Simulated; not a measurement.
## Ta2O5 (Pmmm): band gap by G0W0 on PBE

Wanted: the gap of Ta2O5 (Pmmm) with a many-body correction, and the time that it takes.

Calculated with an electronic-structure code; PBE, then G0W0 on it, plane waves, PAW.

**1. The structure**

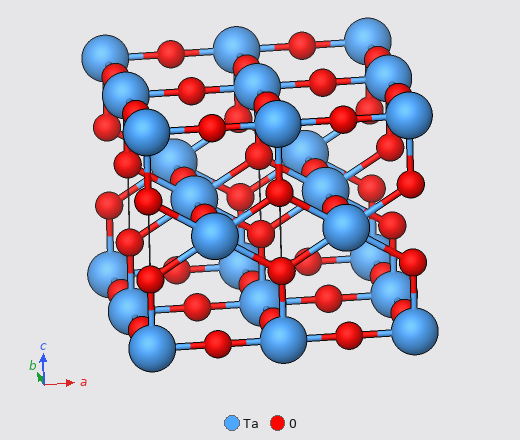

The starting structure, seen slightly off an axis (tantalum blue, oxygen red). 2×2×1 cells are drawn. Some periodic images of atoms are drawn too.

The cell and positions come from the Crystallography Open Database and are kept as given unless a step says otherwise. Spin-orbit coupling is left out unless a step names it. The default PAW set here is soft_2. Its files were made with PBE.

**2. Bands along the symmetry lines**

Levels along a band path and on the mesh show where this functional puts the band edges.

This step: DFT, PBE, plane waves, PAW.

input.yaml

```yaml
crystal:
  lattice:
    - [3.677, 0.0, 0.0]
    - [0.0, 3.897, 0.0]
    - [0.0, 0.0, 6.217]
  atoms:
    - { symbol: Ta, position: [0.5, 0.0, 0.5] }
    - { symbol: Ta, position: [0.0, 0.0, 0.0] }
    - { symbol: O, position: [0.0, 0.0, 0.319] }
    - { symbol: O, position: [0.0, 0.0, 0.681] }
    - { symbol: O, position: [0.5, 0.5, 0.5] }
    - { symbol: O, position: [0.5, 0.0, 0.0] }
    - { symbol: O, position: [0.0, 0.5, 0.0] }
kpoints:
  mp_grid: { grid: [6, 6, 4] }
  band_path:
    path:
      - [[0.0, 0.0, 0.0], [0.5, 0.0, 0.0], [0.5, 0.5, 0.0], [0.0, 0.5, 0.0], [0.0, 0.0, 0.0], [0.0, 0.0, 0.5], [0.5, 0.0, 0.5], [0.5, 0.5, 0.5], [0.0, 0.5, 0.5], [0.0, 0.0, 0.5]]
      - [[0.5, 0.0, 0.0], [0.5, 0.0, 0.5]]
      - [[0.0, 0.5, 0.0], [0.0, 0.5, 0.5]]
      - [[0.5, 0.5, 0.0], [0.5, 0.5, 0.5]]
    npoints: 10
hamiltonian:
  xc: pbe
scf:
  occupations: { method: fermi_dirac, width: 0.02 }
  n_extra_bands: 6
output:
  eigenvalues: true
  forces: true
  stress: true
  write_density: true
  write_potential: true
  elf: true
  volumetric_format: npy
```

Started as:

```sh
$ dft run input.yaml --threads 3 --pin off --max-ram 64512MiB --backend cuda --events-out ev --progress --plain --runs-dir out --devices 1 --max-vram 24GiB  # rebuilt from the run's record
```

Numbers of over 12 decimals in the logs are rounded to 6 here.

What it wrote:

```text
scf.n_extra_bands = 6 over 28 filled bands (N_el = 56.0): the run solves 34 bands
GPUs: using 1 of 1 available (devices: 1).
Engine: dft, x86_64-unknown-linux-gnu
Pseudopotentials: kind: paw
Pseudopotential: Ta, paw, valence charge 13, recommended cutoff 420 eV (normal), Ta.paw
Pseudopotential: O, paw, valence charge 6, recommended cutoff 420 eV (normal), O.paw
Functional definition: PBE
  parameter kappa = 0.804
  parameter beta = 0.066725
  exchange = pbe_x(kappa = kappa, mu = beta*pi^2/3)
  correlation = pbe_c(beta = beta)
device memory: the entry about to start is reckoned to put 2.5 GiB on a device that reports 57.3 GiB free (of which the cap on the GPU budget leaves the run 24.0 GiB)
GPU FFT provider: cuFFT
GPU libraries: cuBLAS 13.8.2, cuFFT 12.4.0, cuSOLVER 12.3.4
Crystal: 7 atoms, lattice volume = 89.085 Å³
Basis set: ecut = 420 eV, 1749 PW (Γ), exchange–correlation on 50×54×90 points (8 copies of the dense FFT grid, shifted against one another)
Bands: 34, of which v1, the nominal top of the filled ones, is band 28 counted from 1 (27 counted from 0)
Symmetry: 8 space group operations
Space group: Pmmm (ITA 47), of the structure as read, at distance tolerance 4.5e-5 Å
k-points: 48 of 144
Non-local potential: Ta, projectors of the file, l = 0: 3, l = 1: 2, l = 2: 2, l = 3: 1
Non-local potential: O, projectors of the file, l = 0: 2, l = 1: 2, l = 2: 1
PAW form: soft (Blöchl's): semilocal exchange-correlation on the pseudo side does not see the compensation charge
PAW one-centre angular grid: Ta, 590 points (default); XC on 64 Gauss nodes
PAW one-centre angular grid: O, 110 points (default); XC on 64 Gauss nodes
Initial density: superposition of atomic densities (neutral atoms: chi_scale 0, normalization atom), corrected by the library's trained network
Initial wavefunctions: pseudopotential atomic-orbital guess
GPU buffer pool allocated for 30375 grid points (all kernels)
GPU transforms: local potential and band sums: pruned to the plane-wave sphere, on 25×27×45
Functional: x = pbe(κ = 0.804, μ = 0.219515), c = pbe(β = 0.066725)
SCF iter   1: F=—  HF=-22706.747651 eV  |F-HF|=—  |Δ(HF+E_count)|=         —  Δρ=8.13e-3  dr2=7.16e-2  ethr=1.77e-3  ⟨swp⟩=6.1  Hψ=6940  notcnv=0
preconditioner: auto → Resta (q_TF=auto, 2.525 Å⁻¹)  ε∞=6.6  [insulator: Δε(μ)=0.537 eV  Ē_g=10.506 eV  σ=0.020 eV  W_gap=1.00  n_scr=20 (ndim 8)  ℏωp=24.9 eV  f_vac=0.093  D(μ)=0.00/eV (n_scr^D=0)  ε∞_Penn≈6.6]
SCF iter   2: F=—  HF=-22706.735034 eV  |F-HF|=—  |Δ(HF+E_count)|=   1.26e-2  Δρ=4.03e-3  dr2=1.31e-2  ethr=1.28e-4  ⟨swp⟩=2.2  Hψ=2849  notcnv=0  defer=24
SCF iter   3: F=—  HF=-22706.733538 eV  |F-HF|=—  |Δ(HF+E_count)|=   1.50e-3  Δρ=1.99e-3  dr2=4.58e-3  ethr=2.33e-5  ⟨swp⟩=2.0  Hψ=2561  notcnv=0  defer=24
SCF iter   4: F=—  HF=-22706.733030 eV  |F-HF|=—  |Δ(HF+E_count)|=   5.09e-4  Δρ=4.57e-4  dr2=2.31e-4  ethr=8.18e-6  ⟨swp⟩=2.0  Hψ=2507  notcnv=0  defer=24
SCF iter   5: F=—  HF=-22706.733022 eV  |F-HF|=—  |Δ(HF+E_count)|=   7.29e-6  Δρ=4.05e-4  dr2=1.23e-4  ethr=4.12e-7  ⟨swp⟩=2.0  Hψ=2832  notcnv=0  defer=24
SCF iter   6: F=—  HF=-22706.733048 eV  |F-HF|=—  |Δ(HF+E_count)|=   2.58e-5  Δρ=9.44e-5  dr2=7.23e-6  ethr=2.20e-7  ⟨swp⟩=2.0  Hψ=2481  notcnv=0  defer=24
SCF iter   7: F=—  HF=-22706.733283 eV  |F-HF|=—  |Δ(HF+E_count)|=   2.35e-4  Δρ=6.60e-5  dr2=2.96e-6  ethr=1.29e-8  ⟨swp⟩=2.3  Hψ=2946  notcnv=0  defer=23
SCF iter   8: F=—  HF=-22706.733283 eV  |F-HF|=—  |Δ(HF+E_count)|=   1.25e-7  Δρ=2.10e-5  dr2=2.47e-7  ethr=5.29e-9  ⟨swp⟩=2.0  Hψ=2474  notcnv=0  defer=23
SCF iter   9: F=-22706.733283 eV  HF=-22706.733283 eV  |F-HF|=1.21e-8  |Δ(HF+E_count)|=   2.11e-7  Δρ=4.97e-6  dr2=2.56e-8  ethr=1.79e-10  ⟨swp⟩=11.9  Hψ=12666  notcnv=0
SCF 1 converged in 9 iterations: F = -22706.733283 eV  dr2 = 2.56e-8
  greatest PAW one-centre occupation: 0.999 electrons in one spin orbital (limit 2), on the Ta atom at site 1 (counted from 0), in its partial waves of l = 0
device memory: the entry about to start is reckoned to put 3.6 GiB on a device that reports 57.2 GiB free (of which the cap on the GPU budget leaves the run 24.0 GiB)
NSCF: frozen V_eff on 124 k-points, pencils in batches of 32, up to order 152
SCF converged after 9 iterations
Free energy (F): -22706.733283 eV
Harris-Foulkes:  -22706.733283 eV  (|F-HF|=1.21e-8)
Internal energy: -22706.733240 eV  (E = F + TS)
E sigma→0 (E₀):  -22706.733262 eV
Entropy (-TS):   -0.000043 eV (-0.006 meV/atom)
Fermi energy:    9.373908 eV
--- Per-component energies (eV) ---
  E_band       = -474.431199
  E_kinetic    = 1603.654093
  E_local      = -3739.101560  (includes V_loc(G=0)·N_el)
  E_nonlocal   = 268.528849
  E_hartree    = 1336.605069
  E_xc         = -803.217885
  E_vxc        = -875.118767  (∫ρ·V_xc dr)
  E_paw        = -17584.745049  (= ΣΔE_a)
  E_vpaw       = -405.619067  (= ΣTr[D̂ρ^β])
  E_aug_tail   = 0.012633  (compensation charges beyond the density's cutoff)
  E_ewald      = -3788.469389
  E_smearing   = -0.000043  (= −TS)
  E_closure    = 0.000000  (closes the sum)
  Σ components = -22706.733283   (vs F -22706.733283, Δ=0.00e0)
--- Forces (eV/Å), atoms counted from 1 ---
  atom   1  Ta    -0.00000000     0.00000000     0.00000000
  atom   2  Ta    -0.00000000     0.00000000    -0.00000000
  atom   3  O      0.00000000     0.00000000     0.85514937
  atom   4  O     -0.00000000     0.00000000    -0.85514937
  atom   5  O      0.00000000     0.00000000    -0.00000000
  atom   6  O      0.00000000     0.00000000     0.00000000
  atom   7  O     -0.00000000     0.00000000     0.00000000
  max |Σ_I F_I| component: 6.34e-27 eV/Å
--- Stress (GPa, compression-positive) ---
        9.184050       0.000000       0.000000
        0.000000      -0.844159      -0.000000
        0.000000      -0.000000      17.330943
  P = ⅓ Tr σ = 8.5569 GPa (85.569 kbar)
--- Band table (eV; the first three rows and the last of 48) ---
  k-point 0: bands = [... 24 lower, 7.6714, 8.3480, 8.4287, 8.6187, 9.6117, 10.0311, 10.3877, 11.4701, ... 2 higher]
  k-point 1: bands = [... 24 lower, 7.2578, 8.0909, 8.4152, 8.6168, 10.0390, 10.0569, 10.5246, 11.6619, ... 2 higher]
  k-point 2: bands = [... 24 lower, 7.2119, 7.9960, 8.4030, 8.6146, 10.0471, 10.5009, 10.6800, 11.6483, ... 2 higher]
  k-point 47: bands = [... 24 lower, 6.0371, 6.6884, 8.3336, 9.2576, 10.1698, 12.4116, 12.5833, 13.3957, ... 2 higher]
```

Run time: 7.3 s. Hardware: 1 × NVIDIA H100 80GB HBM3 (shared by 3 runs) with 3 threads of AMD EPYC 7R13 (Zen 3), shared host; peak memory 1 GiB.

Numbers from this step:

```yaml
pressure: 8.557 GPa
filled_bands: 28
gap: 0.2113 eV
valence_top_at: R
conduction_bottom_at: X
least_direct_gap: 0.3807 eV
```

Over mesh and path the gap is 0.211 eV, from k = (0.500, 0.500, 0.500) to k = (0.500, 0.000, 0.000). The least direct gap found is 0.381 eV, at k = (0.500, 0.500, 0.000). The pressure in this cell is 9 GPa; the cell is kept.

Electronic bands along the path, in eV, zero at the top of the highest nominally filled band:

```
    point  band 25  band 26  band 27  band 28  band 29  band 30  band 31  band 32
        Γ    -1.59    -0.91    -0.83    -0.64     0.35     0.77     1.13     2.21
        X    -2.17    -1.53    -1.21    -1.15     0.21     0.33     2.35     3.32
        S    -2.32    -1.76    -0.85     0.00     0.38     3.29     3.34     4.23
        Y    -2.46    -1.74    -1.38    -0.81     0.59     2.27     3.67     3.71
        Γ    -1.59    -0.91    -0.83    -0.64     0.35     0.77     1.13     2.21
        Z    -2.05    -1.26    -0.85    -0.64     0.79     1.24     1.42     2.39
        U    -2.44    -1.43    -1.14    -1.06     0.28     0.83     1.45     3.08
        R    -3.22    -2.57    -0.92     0.00     0.91     3.15     3.33     4.14
        T    -2.47    -1.83    -1.79    -1.36     1.43     3.05     3.67     3.72
        Z    -2.05    -1.26    -0.85    -0.64     0.79     1.24     1.42     2.39
jump to X    -2.17    -1.53    -1.21    -1.15     0.21     0.33     2.35     3.32
        U    -2.44    -1.43    -1.14    -1.06     0.28     0.83     1.45     3.08
jump to Y    -2.46    -1.74    -1.38    -0.81     0.59     2.27     3.67     3.71
        T    -2.47    -1.83    -1.79    -1.36     1.43     3.05     3.67     3.72
jump to S    -2.32    -1.76    -0.85     0.00     0.38     3.29     3.34     4.23
        R    -3.22    -2.57    -0.92     0.00     0.91     3.15     3.33     4.14
```

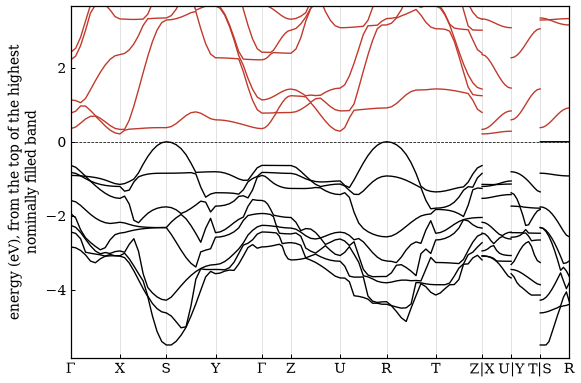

Electronic bands along the path; lines of filled and empty bands in two colours.

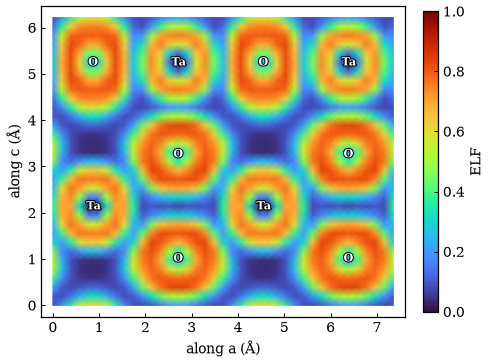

ELF in the ac plane at fractional y = 0.000, with atoms of Ta and O within 0.2 Å of it. It is the smooth field of the valence electrons, not physical close to the nuclei. The map starts off the cell's origin, so that atoms lie inside it.

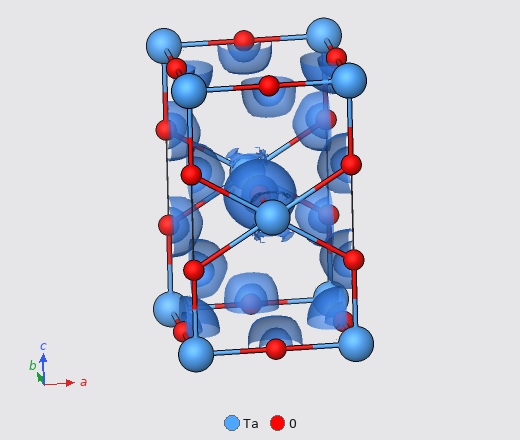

Surface of ELF = 0.76.

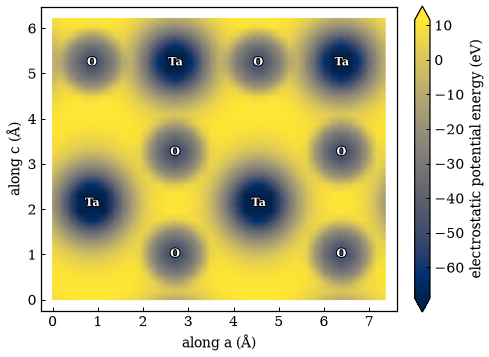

Electrostatic potential energy in the ac plane at fractional y = 0.000, with atoms of Ta and O within 0.2 Å of it. With pseudopotentials it is smooth inside the atoms' cores, unlike the true potential. The map starts off the cell's origin, so that atoms lie inside it.

(Part 1 of 3 ends here.)

[Paths, hosts, dates, memory and timing lines, banners, echoed tables and standing remarks are left out of the program output.]

[Logs are printed without paths, hosts, clocks, repeated set-up lines and the standing remarks that a program may print on its own settings, such as how far it seeks lower states.]

[Runs of the session that timed out or met a known fault of the program may be left out.]

[Cells called generated may have been cut or substituted from an entry of the Crystallography Open Database or the Materials Project.]

[Hosts, paths, dates, database ids (printed as entryN), source tags and the programs' standing remarks are cut or masked in the printed files.]

[Where an RPA ε∞ is given, it is that of the G0W0 mesh and is not shown converged in it. Names of k-points follow the symmetry that the program found, which can be lower than the space group named. Band edges on a path are those of the sampled points; other points can move an edge, and change direct to indirect where valleys lie close.]

[Hybrid gaps are those of their k-mesh and are not shown converged in it.]
